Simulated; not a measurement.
**H₂S (triplet): trial inputs and their diagnosis at distance H1–H2 along a hydrogen transfer = 0.898 Å**

2 inputs are run for H₂S (triplet) as typed; the log has to tell whether the result can be used and what must change.

Method: the settings change from run to run; program: unnamed code, Gaussian basis.

## Step 1: What is computed

The geometry derives from fragments relaxed apart (PBE0/def2-TZVP) and kept rigid, so it is no stationary point. A hydrogen atom is moved between rigid fragments.

3 atoms, charge 0, spin multiplicity 3.

Atoms are counted from 1 here; the program's logs count them from 0.

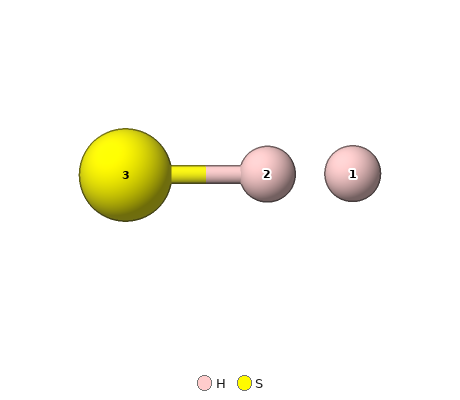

The structure; hydrogen pink, sulfur yellow; atoms are numbered from 1 in the order of the file.

## Step 2: Attempt 1

File in.yaml:

```yaml
crystal:
  periodic: [false, false, false]
  atoms:
    - {symbol: H, position_ang: [0.000000, 0.000000, -1.096667]}
    - {symbol: H, position_ang: [0.000000, 0.000000, -0.198667]}
    - {symbol: S, position_ang: [0.000000, 0.000000, 1.295333]}
basis:
  gaussian: {orbitals: 6-31G}
magnetization: {spin_polarized: false, initial_magnetization: 2}
correlation: {method: sc_nevpt2, electrons: valence, active_space: {window: {electrons: 2, orbitals: 3}, states: [{multiplicity: 3, weights: [0.5, 1, 0.5, 1]}]}}
output: {forces: true}
```

Run with:

```console
dft run in.yaml --threads 1 --pin off --events-out ev --progress --plain --max-ram 2393MiB
```

What it wrote:

```text
Functional definition: HF
  name "HF"
  cite "Fock, Z. Phys. 61, 126 (1930) doi:10.1007/BF01340294"
  parent pbe
  exchange = exact_x
  correlation = 0
324 factors; integrals over basis functions are off by at most 5.8e-8 eV
mean field evaluation 1: about -10844.2079 eV, gradient 7.2e0 eV
mean field evaluation 2: about -10844.2091 eV, gradient 7.2e0 eV
mean field evaluation 4: about -10844.5144 eV, gradient 3.9e-1 eV
mean field evaluation 8: about -10844.5207 eV, gradient 1.2e-2 eV
mean field evaluation 16: about -10844.5207 eV, gradient 1.2e-5 eV
mean field evaluation 32: about -10844.4042 eV, gradient 3.1e0 eV
mean field -10844.52072227 eV, -398.5287858631 hartree, gradient 2.4e-6 eV, S^2 2.000000; 8 other end points of the search recorded, 0 dependent functions left out
reference -10844.52072227 eV, -398.5287858631 hartree; 10, 8 occupied and 7, 9 virtual orbitals, 324 factors
Error: 4 states are sought, and the space of determinants holds 3 states of this symmetry and spin
```

Run time: 0.18 s. Hardware: 1 thread of Intel Xeon Platinum 8488C, shared host.

What is wrong: The run stopped with an error. It says: «4 states are sought, and the space of determinants holds 3 states of this symmetry and spin». Cure: ask for fewer states or enlarge the space.

## Step 3: Attempt 2

File in.yaml:

```yaml
crystal:
  periodic: [false, false, false]
  atoms:
    - {symbol: H, position_ang: [0.000000, 0.000000, -1.096667]}
    - {symbol: H, position_ang: [0.000000, 0.000000, -0.198667]}
    - {symbol: S, position_ang: [0.000000, 0.000000, 1.295333]}
basis:
  gaussian: {orbitals: def2-SVP}
magnetization: {spin_polarized: false, initial_magnetization: 2}
hamiltonian: {xc: r2scan}
correlation: {method: sc_nevpt2, electrons: valence, active_space: {window: {electrons: 4, orbitals: 4}}}
```

Same command.

What it wrote:

```text
Error: invalid value for `correlation.active_space`: it starts from restricted Hartree–Fock orbitals; set hamiltonian.xc: hf without magnetization.spin_polarized
```

It took 0.03 s on 1 thread of Intel Xeon Platinum 8488C, shared host.

Diagnosis: The run was refused. An active space is asked on a functional's orbitals. Fix: start from Hartree-Fock.

## Step 4: Summary

| attempt | level | ended | cause | time |
| --- | --- | --- | --- | --- |
| 1 | NEVPT2(2,3)/6-31G | stopped by an error | 4 states are sought, and the space of determinants holds 3 states of this symmetry and spin | 0.18 s |
| 2 | NEVPT2(4,4)/def2-SVP | refused | an active space is asked on a functional's orbitals | 0.03 s |

1 stopped by an error, 1 refused.
